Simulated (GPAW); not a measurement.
# The Li K absorption edge of LiPb beside the emission into the same level

LiPb in the cubic space group Pm3̄m, a = 3.522 Å. Nearest to the absorbing atom are eight Pb at 3.05 Å and six Li at 3.52 Å. GPAW gave the spectrum, with LDA and dipole transitions into the empty bands. The core level stays filled, so the final states are those of the ground state. The lines are broadened by a Gaussian of 0.9 eV full width that widens to 3.5 eV at 25 eV.

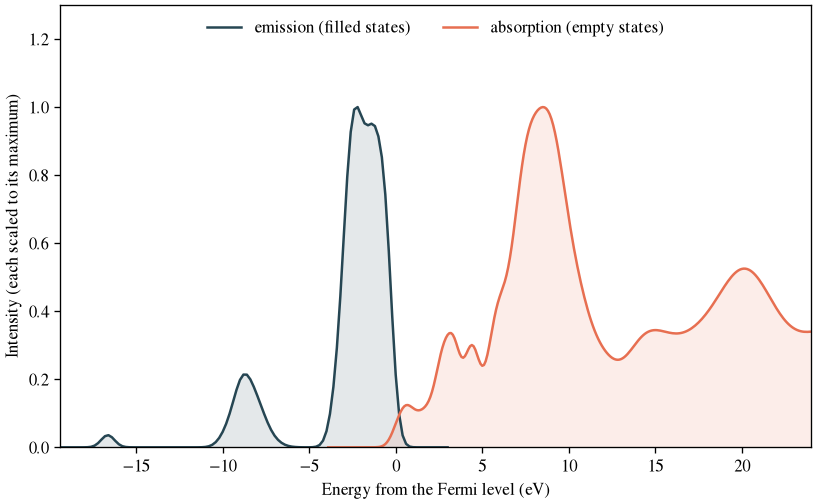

The emission is strongest 2.3 eV below the Fermi level, the absorption 8.5 eV above it. There is no gap on the mesh used, so the filled and empty parts meet. Both parts show the p character at the Li atom: emission that of the filled bands, absorption that of the empty ones. Such bands belong to the neighbours as well. The missing core hole would change the absorption, in the first few eV most of all.

Values given without a source come from calculations.

Run times and hardware (GPAW, LDA, LiPb, 2 atoms, cutoff 500 eV), all on 4 MPI ranks of AMD EPYC 9R14 (Zen 4), shared host:

| run | k-mesh | spectrum's k-mesh | empty bands | wall time |
| --- | --- | --- | --- | --- |
| SCF | 7×7×7 | – | – | 4.8 s |
| core-level spectrum | 10×10×10 | 9×9×9 | 29 | 20 s |
